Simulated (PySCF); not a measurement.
# C2H5N (N-methylmethanimine) at MC-PDFT(6,8)/pc-1

Aim: the energy difference between two shapes of C2H5N (N-methylmethanimine) at MC-PDFT(6,8)/pc-1, from 2 runs. 

Program for the calculation: PySCF 2.14.0.

1 further run of the same task is left out (it didn't finish).

**What was measured.**

NIST CCCBDB quotes, for the gas: dipole moment 1.53 D.

The runs below are set against these values where they give the same quantity.

## Step 1: The structure to begin with

C2H5N has 8 atoms, charge 0, and is taken as a singlet. SMILES: `C=NC`. The shape is that of a PBE0-D4/def2-TZVP optimisation.

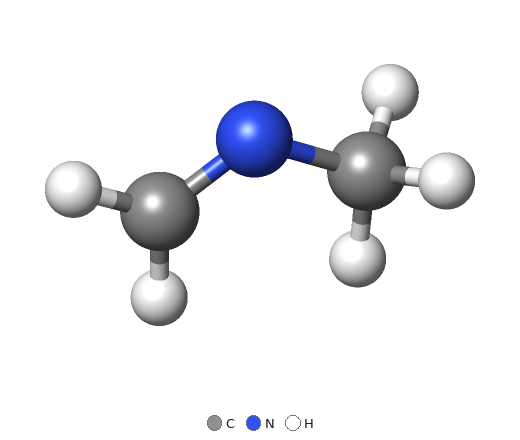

The structure, seen from a chosen angle (carbon grey, nitrogen blue, hydrogen white).

## Step 2: The energy at MC-PDFT(6,8)/pc-1

The input, input.py:

```python
# C=NC
from pyscf import gto, scf, mcpdft

mol = gto.M(
    atom='''
C     -0.710300     0.748600    -0.789300
N      0.446000     0.313400    -0.558400
C      0.623700    -0.564000     0.568100
H     -1.585200     0.492200    -0.173900
H     -0.872600     1.413800    -1.636900
H     -0.302900    -0.759200     1.127700
H      1.036200    -1.514100     0.218000
H      1.365100    -0.130600     1.244700
''',
    basis='pc-1',
    verbose=4,
    max_memory=1860,
)

mf = scf.RHF(mol)
mf.kernel()

cas = mcpdft.CASSCF(mf, 'tBLYP', 8, 6)
cas.fix_spin_(ss=0.0)
cas.natorb = True
cas.kernel()
energy = cas.e_tot
print(f'total energy: {energy:.8f} hartree')
```

Started as:

```console
$ OMP_NUM_THREADS=1 python input.py
```

Output:

```text
PySCF version 2.14.0

[INPUT] num. atoms = 8
[INPUT] num. electrons = 24
[INPUT] charge = 0
[INPUT] spin (= nelec alpha-beta = 2S) = 0
[INPUT] symmetry False subgroup None
[INPUT] Mole.unit = angstrom
[INPUT] Symbol           X                Y                Z      unit          X                Y                Z       unit  Magmom
[INPUT]  1 C     -0.710300000000   0.748600000000  -0.789300000000 AA   -1.342272466279   1.414648976849  -1.491560830119 Bohr   0.0
[INPUT]  2 N      0.446000000000   0.313400000000  -0.558400000000 AA    0.842817851556   0.592240167439  -1.055223067957 Bohr   0.0
[INPUT]  3 C      0.623700000000  -0.564000000000   0.568100000000 AA    1.178622183891  -1.065805534255   1.073553411365 Bohr   0.0
[INPUT]  4 H     -1.585200000000   0.492200000000  -0.173900000000 AA   -2.995593852661   0.930123198511  -0.328623373062 Bohr   0.0
[INPUT]  5 H     -0.872600000000   1.413800000000  -1.636900000000 AA   -1.648975016295   2.671694794910  -3.093292693301 Bohr   0.0
[INPUT]  6 H     -0.302900000000  -0.759200000000   1.127700000000 AA   -0.572398043131  -1.434680073770   2.131044150672 Bohr   0.0
[INPUT]  7 H      1.036200000000  -1.514100000000   0.218000000000 AA    1.958134210274  -2.861234325204   0.411960295155 Bohr   0.0
[INPUT]  8 H      1.365100000000  -0.130600000000   1.244700000000 AA    2.579665132644  -0.246798231868   2.352142107246 Bohr   0.0

nuclear repulsion = 72.5132543356244
number of shells = 19
number of NR pGTOs = 107
number of NR cGTOs = 67
basis = pc-1
ecp = {}

******** <class 'pyscf.scf.hf.RHF'> ********
method = RHF
initial guess = minao
damping factor = 0
level_shift factor = 0
DIIS = <class 'pyscf.scf.diis.CDIIS'>
diis_start_cycle = 1
diis_space = 8
diis_damp = 0
SCF conv_tol = 1e-09
SCF conv_tol_grad = None
SCF max_cycles = 50
direct_scf = True
direct_scf_tol = 1e-13
Set gradient conv threshold to 3.16228e-05
Initial guess from minao.
init E= -133.365220745472
  HOMO = -0.266281159525769  LUMO = 0.0324363909503478  gap/eV = 8.12852
cycle= 1 E= -132.987286284904  delta_E= 0.378  |g|= 0.357  |ddm|= 2.44
  HOMO = -0.400467948348955  LUMO = 0.119984415058094  gap/eV = 14.16223
cycle= 2 E= -133.023926482142  delta_E= -0.0366  |g|= 0.156  |ddm|= 0.373
  HOMO = -0.411149585564694  LUMO = 0.144829898721061  gap/eV = 15.12897
cycle= 3 E= -133.029271177079  delta_E= -0.00534  |g|= 0.0521  |ddm|= 0.149
  HOMO = -0.402504193229356  LUMO = 0.152342392429027  gap/eV = 15.09814
cycle= 4 E= -133.030172817142  delta_E= -0.000902  |g|= 0.0182  |ddm|= 0.0588
  HOMO = -0.408388346454114  LUMO = 0.149785692825402  gap/eV = 15.18869
cycle= 5 E= -133.03027924315  delta_E= -0.000106  |g|= 0.00484  |ddm|= 0.0227
  HOMO = -0.408598802557412  LUMO = 0.150563908600768  gap/eV = 15.21559
cycle= 6 E= -133.030299809428  delta_E= -2.06e-05  |g|= 0.00204  |ddm|= 0.0125
  HOMO = -0.409141554783223  LUMO = 0.150646350890791  gap/eV = 15.23260
cycle= 7 E= -133.030302471562  delta_E= -2.66e-06  |g|= 0.00035  |ddm|= 0.00475
  HOMO = -0.409194486383356  LUMO = 0.150633241601289  gap/eV = 15.23369
cycle= 8 E= -133.030302555668  delta_E= -8.41e-08  |g|= 7.58e-05  |ddm|= 0.000818
  HOMO = -0.409191594187528  LUMO = 0.150640883701961  gap/eV = 15.23382
cycle= 9 E= -133.030302558581  delta_E= -2.91e-09  |g|= 2.2e-05  |ddm|= 0.000157
  HOMO = -0.409194208802174  LUMO = 0.150637161605866  gap/eV = 15.23379
cycle= 10 E= -133.03030255881  delta_E= -2.29e-10  |g|= 4.19e-06  |ddm|= 4.78e-05
  HOMO = -0.409193762160967  LUMO = 0.150637601790477  gap/eV = 15.23379
Extra cycle  E= -133.03030255882  delta_E= -9.81e-12  |g|= 1.66e-06  |ddm|= 7.8e-06
converged SCF energy = -133.03030255882
Building tBLYP functional

******** <class 'pyscf.mcpdft.mcpdft.get_mcpdft_child_class.<locals>.PDFT'> ********
CAS (3e+3e, 8o), ncore = 9, nvir = 50
max_cycle_macro = 50
max_cycle_micro = 4
conv_tol = 1e-07
conv_tol_grad = None
orbital rotation max_stepsize = 0.02
orbital rotation threshold for CI restart = 0.01
augmented hessian ah_max_cycle = 30
augmented hessian ah_conv_tol = 1e-12
augmented hessian ah_linear dependence = 1e-14
augmented hessian ah_level shift = 1e-08
augmented hessian ah_start_tol = 2.5
augmented hessian ah_start_cycle = 3
augmented hessian ah_grad_trust_region = 3
kf_trust_region = 3
kf_interval = 4
ci_response_space = 4
ci_grad_trust_region = 3
with_dep4 0
natorb = True
canonicalization = True
sorting_mo_energy = False
ao2mo_level = 2
internal_rotation = False
******** <class 'pyscf.fci.addons.SpinPenaltyFCISolver'> ********
max. cycles = 50
conv_tol = 1e-08
davidson only = True
linear dependence = 1e-12
level shift = 0.001
max iter space = 12
nroots = 1
pspace_size = 400
spin = None
on-top pair density exchange-correlation functional: tBLYP
CASCI E = -133.046075659164  S^2 = 0.0000000
Set conv_tol_grad to 0.000316228
macro iter   1 ( 21 JK    4 micro), CASSCF E = -133.068648299872  dE = -2.25726407e-02  S^2 = 0.0000000
               |grad[o]|=0.0333  |grad[c]|=0.034  |ddm|=0.079  |maxRot[o]|=0.256
macro iter   2 ( 21 JK    4 micro), CASSCF E = -133.079681472082  dE = -1.10331722e-02  S^2 = 0.0000000
               |grad[o]|=0.0248  |grad[c]|=0.059  |ddm|=0.0224  |maxRot[o]|=0.212
macro iter   3 ( 21 JK    4 micro), CASSCF E = -133.090090038046  dE = -1.04085660e-02  S^2 = 0.0000000
               |grad[o]|=0.0199  |grad[c]|=0.0711  |ddm|=0.0469  |maxRot[o]|=0.256
macro iter   4 ( 21 JK    4 micro), CASSCF E = -133.109796804664  dE = -1.97067666e-02  S^2 = 0.0000000
               |grad[o]|=0.0267  |grad[c]|=0.0403  |ddm|=0.0355  |maxRot[o]|=0.285
macro iter   5 ( 21 JK    4 micro), CASSCF E = -133.121850640982  dE = -1.20538363e-02  S^2 = 0.0000000
               |grad[o]|=0.0199  |grad[c]|=0.0571  |ddm|=0.0368  |maxRot[o]|=0.225
macro iter   6 ( 21 JK    4 micro), CASSCF E = -133.132112645518  dE = -1.02620045e-02  S^2 = 0.0000000
               |grad[o]|=0.014  |grad[c]|=0.0201  |ddm|=0.0134  |maxRot[o]|=0.299
macro iter   7 ( 20 JK    4 micro), CASSCF E = -133.135733694021  dE = -3.62104850e-03  S^2 = 0.0000000
               |grad[o]|=0.00928  |grad[c]|=0.0184  |ddm|=0.00567  |maxRot[o]|=0.273
macro iter   8 ( 14 JK    4 micro), CASSCF E = -133.136475559002  dE = -7.41864980e-04  S^2 = 0.0000000
               |grad[o]|=0.00431  |grad[c]|=0.012  |ddm|=0.0113  |maxRot[o]|=0.113
macro iter   9 ( 17 JK    4 micro), CASSCF E = -133.136481066517  dE = -5.50751483e-06  S^2 = 0.0000000
               |grad[o]|=0.00363  |grad[c]|=0.0157  |ddm|=0.00437  |maxRot[o]|=0.0523
macro iter  10 ( 17 JK    4 micro), CASSCF E = -133.136455696613  dE =  2.53699036e-05  S^2 = 0.0000000
               |grad[o]|=0.00445  |grad[c]|=0.015  |ddm|=0.00276  |maxRot[o]|=0.0141
macro iter  11 ( 21 JK    4 micro), CASSCF E = -133.136851871920  dE = -3.96175307e-04  S^2 = 0.0000000
               |grad[o]|=0.00457  |grad[c]|=0.00493  |ddm|=0.00124  |maxRot[o]|=0.0512
macro iter  12 ( 15 JK    4 micro), CASSCF E = -133.136953609541  dE = -1.01737621e-04  S^2 = 0.0000000
               |grad[o]|=0.00245  |grad[c]|=0.00575  |ddm|=0.00263  |maxRot[o]|=0.026
macro iter  13 ( 11 JK    4 micro), CASSCF E = -133.137039466266  dE = -8.58567247e-05  S^2 = 0.0000000
               |grad[o]|=0.00288  |grad[c]|=0.00424  |ddm|=0.00122  |maxRot[o]|=0.0199
macro iter  14 ( 13 JK    4 micro), CASSCF E = -133.137098744859  dE = -5.92785933e-05  S^2 = 0.0000000
               |grad[o]|=0.00191  |grad[c]|=0.00122  |ddm|=0.00076  |maxRot[o]|=0.0238
macro iter  15 ( 14 JK    3 micro), CASSCF E = -133.137109388743  dE = -1.06438832e-05  S^2 = 0.0000000
               |grad[o]|=0.000714  |grad[c]|=0.000629  |ddm|=0.000387  |maxRot[o]|=0.0114
macro iter  16 ( 10 JK    2 micro), CASSCF E = -133.137110236550  dE = -8.47807314e-07  S^2 = 0.0000000
               |grad[o]|=0.000177  |grad[c]|=0.000406  |ddm|=0.0001  |maxRot[o]|=0.00327
macro iter  17 (  4 JK    1 micro), CASSCF E = -133.137110309724  dE = -7.31737089e-08  S^2 = 0.0000000
               |grad[o]|=4.56e-05  |grad[c]|=0.000266  |ddm|=2.62e-05  |maxRot[o]|=0.000617
1-step CASSCF converged in  17 macro (282 JK  62 micro) steps
CASSCF canonicalization
Natural occ [1.97913515 1.97573196 1.93177784 0.06354107 0.02148274 0.01785938
 0.00531378 0.00515809]
Natural orbital (expansion on meta-Lowdin AOs) in CAS space
               #1        #2        #3        #4        #5
0 C 1s           0.00055   0.00132  -0.00000  -0.00000  -0.00049
0 C 2s          -0.08280   0.26980   0.00003   0.00004   0.23837
0 C 3s           0.02680  -0.04130   0.00000  -0.00001  -0.03094
0 C 2px         -0.18022   0.44483   0.12141   0.13138   0.22150
0 C 2py          0.11738  -0.17864   0.53172   0.57515  -0.15137
0 C 2pz         -0.10265   0.10398   0.39418   0.42636   0.13573
0 C 3px          0.03710  -0.06398   0.00460  -0.00154  -0.09240
0 C 3py         -0.02529   0.01238   0.02017  -0.00664   0.00343
0 C 3pz          0.02267   0.00296   0.01495  -0.00491   0.02388
0 C 3dxy         0.01346  -0.02056   0.02425   0.02162  -0.02708
0 C 3dyz         0.00732  -0.00092  -0.00159  -0.00134  -0.00656
0 C 3dz^2        0.00170  -0.01590   0.00837   0.00774  -0.00922
0 C 3dxz        -0.01590   0.01441   0.02132   0.01910   0.03042
0 C 3dx2-y2      0.00060   0.01896   0.01705   0.01541   0.00439
1 N 1s          -0.00586  -0.00038   0.00000  -0.00000   0.00131
1 N 2s          -0.34261   0.05068   0.00027  -0.00021  -0.47686
1 N 3s           0.04464  -0.03610   0.00001   0.00002   0.00353
1 N 2px          0.31941  -0.65486   0.13169  -0.12065   0.21501
1 N 2py          0.31003   0.30401   0.57626  -0.52791   0.18297
1 N 2pz         -0.51620  -0.20809   0.42755  -0.39174  -0.31240
1 N 3px          0.03336   0.01321   0.00656   0.01803  -0.12450
1 N 3py          0.00664  -0.02461   0.02877   0.07869  -0.10145
1 N 3pz         -0.01923   0.02908   0.02135   0.05839   0.17511
1 N 3dxy         0.00303  -0.01700  -0.02822   0.01445  -0.03372
1 N 3dyz         0.02820   0.01031   0.00679  -0.01258   0.03564
1 N 3dz^2       -0.00585  -0.02588   0.00535  -0.03043  -0.03116
1 N 3dxz         0.00787   0.00338  -0.02057   0.00278   0.04442
1 N 3dx2-y2     -0.00865   0.03365  -0.01018  -0.01246   0.01103
2 C 1s          -0.00038  -0.00030  -0.00000  -0.00000  -0.00063
2 C 2s          -0.19972  -0.12129   0.00003   0.00008   0.31955
2 C 3s           0.02678   0.00001   0.00000   0.00002   0.01254
2 C 2px          0.10824   0.03826   0.00647   0.00962  -0.11871
2 C 2py         -0.32084  -0.17037   0.02780   0.04190   0.31293
2 C 2pz          0.39798   0.21733   0.02066   0.03085  -0.38408
2 C 3px         -0.00808   0.02083  -0.00098   0.00323  -0.01336
2 C 3py          0.03750  -0.00029  -0.00449   0.01440  -0.02569
2 C 3pz         -0.04797  -0.00603  -0.00336   0.01075   0.03880
2 C 3dxy         0.01164  -0.00250  -0.00112   0.00197  -0.01457
2 C 3dyz         0.02742   0.01644  -0.00444   0.00122  -0.03793
2 C 3dz^2       -0.01108  -0.01092  -0.01427   0.00503   0.01529
2 C 3dxz        -0.01461   0.00216  -0.00490   0.00294   0.01745
2 C 3dx2-y2      0.00984   0.00776  -0.00967   0.00421  -0.01238
3 H 1s           0.10903  -0.06428  -0.00004  -0.00002  -0.06074
3 H 2s           0.01511  -0.00295  -0.00001  -0.00000  -0.01400
3 H 2px          0.00663  -0.00572   0.00103   0.00029  -0.01390
3 H 2py         -0.00099   0.00169   0.00451   0.00131  -0.00067
3 H 2pz         -0.00070  -0.00051   0.00334   0.00096   0.00518
4 H 1s          -0.02894  -0.06221   0.00002  -0.00004  -0.01487
4 H 2s          -0.00483  -0.00477   0.00001   0.00001  -0.00287
4 H 2px          0.00272  -0.00663   0.00102   0.00008  -0.01552
4 H 2py          0.00008   0.00119   0.00451   0.00039   0.00235
4 H 2pz         -0.00095   0.00044   0.00334   0.00029   0.00161
5 H 1s           0.10397  -0.03361  -0.00040   0.00045  -0.04808
5 H 2s           0.01065  -0.01299  -0.00002  -0.00004  -0.00898
5 H 2px          0.00370   0.00020  -0.00071   0.00000  -0.00678
5 H 2py          0.00277   0.00033  -0.00287  -0.00001  -0.00087
5 H 2pz         -0.00497  -0.00049  -0.00214  -0.00003   0.00342
6 H 1s           0.04062   0.04612   0.06469  -0.06194  -0.01803
6 H 2s           0.00528  -0.00360   0.00776  -0.00114  -0.00378
6 H 2px         -0.00192   0.00092  -0.00303   0.00149   0.00197
6 H 2py          0.00369   0.00246   0.00133  -0.00442  -0.00448
6 H 2pz         -0.00142  -0.00034   0.00283   0.00368   0.00003
7 H 1s           0.04016   0.04681  -0.06422   0.06135  -0.01814
7 H 2s           0.00515  -0.00350  -0.00773   0.00121  -0.00367
7 H 2px         -0.00253   0.00018   0.00386  -0.00189   0.00315
7 H 2py          0.00099  -0.00055   0.00198   0.00275   0.00041
7 H 2pz         -0.00345  -0.00260  -0.00036  -0.00486   0.00382
               #6        #7        #8
0 C 1s          -0.00053  -0.00000   0.00147
0 C 2s           0.42715  -0.00021   0.07960
0 C 3s          -0.00234  -0.00073   0.27261
0 C 2px          0.39914   0.00883  -0.09560
0 C 2py         -0.15469   0.03737  -0.00906
0 C 2pz          0.08584   0.02742   0.04197
0 C 3px         -0.03780  -0.08991   0.28272
0 C 3py          0.02144  -0.39016  -0.13368
0 C 3pz         -0.01721  -0.28981   0.09121
0 C 3dxy        -0.00645   0.22956   0.17526
0 C 3dyz         0.02019  -0.02177   0.08484
0 C 3dz^2       -0.01105   0.05925   0.13310
0 C 3dxz         0.01175   0.19666  -0.06726
0 C 3dx2-y2      0.00176   0.14950  -0.22072
1 N 1s           0.00047  -0.00000   0.00115
1 N 2s          -0.14479  -0.00034   0.09489
1 N 3s          -0.06348  -0.00075   0.20868
1 N 2px          0.43345  -0.00094  -0.05683
1 N 2py         -0.32241  -0.00485   0.05321
1 N 2pz          0.30102  -0.00340  -0.05437
1 N 3px         -0.14397  -0.09933  -0.47970
1 N 3py          0.05886  -0.43924   0.07236
1 N 3pz         -0.03497  -0.32614   0.04798
1 N 3dxy         0.01236  -0.32358   0.26378
1 N 3dyz        -0.06370   0.03654   0.16323
1 N 3dz^2        0.05526  -0.06373   0.19673
1 N 3dxz         0.00394  -0.27021  -0.08334
1 N 3dx2-y2     -0.05551  -0.19538  -0.35477
2 C 1s           0.00039  -0.00000   0.00020
2 C 2s          -0.22380   0.00001   0.00780
2 C 3s          -0.04051  -0.00016   0.03802
2 C 2px          0.02707  -0.03322  -0.18048
2 C 2py         -0.20902  -0.14624   0.00901
2 C 2pz          0.27264  -0.10894   0.04287
2 C 3px         -0.02144  -0.02411  -0.09273
2 C 3py         -0.03114  -0.10613   0.03670
2 C 3pz          0.04859  -0.07860  -0.02127
2 C 3dxy        -0.00394  -0.00935  -0.08122
2 C 3dyz         0.01316   0.03567   0.01018
2 C 3dz^2       -0.01011   0.10486  -0.04078
2 C 3dxz         0.00316   0.02171   0.09468
2 C 3dx2-y2      0.00777   0.06227   0.01779
3 H 1s          -0.06173   0.00038  -0.13416
3 H 2s           0.01239  -0.00010   0.00695
3 H 2px         -0.00623  -0.00986   0.02044
3 H 2py         -0.00110  -0.04297  -0.03008
3 H 2pz          0.00341  -0.03197   0.03404
4 H 1s          -0.00164   0.00005  -0.03670
4 H 2s           0.01033  -0.00013   0.03875
4 H 2px         -0.00051  -0.00810   0.04237
4 H 2py          0.00366  -0.03512  -0.00330
4 H 2pz         -0.00478  -0.02603  -0.00882
5 H 1s           0.01164   0.00114  -0.14472
5 H 2s          -0.02111  -0.00018   0.01339
5 H 2px         -0.00226   0.00435  -0.02707
5 H 2py         -0.00061   0.01702  -0.00106
5 H 2pz          0.00161   0.01267   0.01055
6 H 1s          -0.01361  -0.11842   0.07856
6 H 2s          -0.02167   0.01955   0.01209
6 H 2px          0.00273   0.01853   0.01884
6 H 2py         -0.00222  -0.00561   0.01575
6 H 2pz          0.00713  -0.02756   0.02172
7 H 1s          -0.01373   0.11724   0.08083
7 H 2s          -0.02172  -0.01942   0.01160
7 H 2px          0.00159  -0.02516   0.00761
7 H 2py         -0.00690  -0.02069  -0.02986
7 H 2pz          0.00375   0.00775  -0.01169
<CAS-nat-orb|mo-hf>  10     4       -0.59674464
<CAS-nat-orb|mo-hf>  10     12       0.57829351
<CAS-nat-orb|mo-hf>  11     5       -0.45164982
<CAS-nat-orb|mo-hf>  11     8        0.72138254
<CAS-nat-orb|mo-hf>  12     11       0.92221292
<CAS-nat-orb|mo-hf>  13     13       0.87822839
<CAS-nat-orb|mo-hf>  14     19      -0.49135953
<CAS-nat-orb|mo-hf>  14     29       0.50468601
<CAS-nat-orb|mo-hf>  15     32      -0.52767320
<CAS-nat-orb|mo-hf>  16     21      -0.50921602
<CAS-nat-orb|mo-hf>  16     24       0.41515232
<CAS-nat-orb|mo-hf>  16     33      -0.52450273
<CAS-nat-orb|mo-hf>  17     27       0.40283620
CASSCF energy = -133.137110309724
CASCI E = -133.137110309724  E(CI) = -11.7737279501957  S^2 = 0.0000000
tot grids = 91184
MC-PDFT state 0 E = -133.8159193852528, Eot(tBLYP) = -19.58148650195878
total energy: -133.81591939 hartree
```

Wall time 8.1 s (1 thread of AMD EPYC 9R45 (Zen 5), shared host); peak memory 0.4 GiB.

[end of part 1 of 2]
